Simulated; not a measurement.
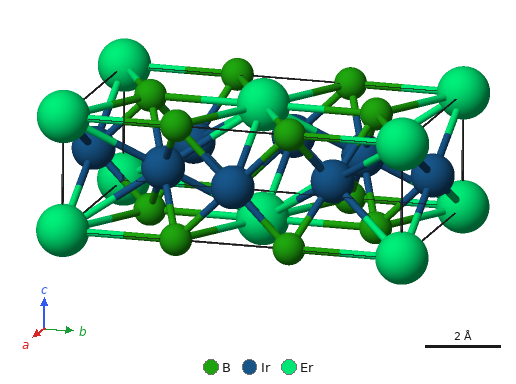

The image is a ball-and-stick drawing of a crystal, viewed slightly off an axis. The outline marks the conventional unit cell.

Describe the crystal.

- Composition: ErB2Ir3.
- Space group C2/m (No. 12), lattice base-centred monoclinic.
- One cell contains 2 Er, 4 B, 6 Ir, 12 atoms in all.
- The coordination shell of B holds six Ir and three Er (about 2.2 Å to Ir, 3.2 Å to Er). Not all metal-metal contacts are counted.
- The bonds build a three-dimensional framework.

This is a structure as deposited in the Crystallography Open Database, scaled to 103.3 % of the listed volume, not relaxed. The program was used for an electronic-structure calculation on it.

Run time: the run behind this (6 atoms in its input) needed 2.3 min of wall time on one thread (processor not recorded). The program was a development build.
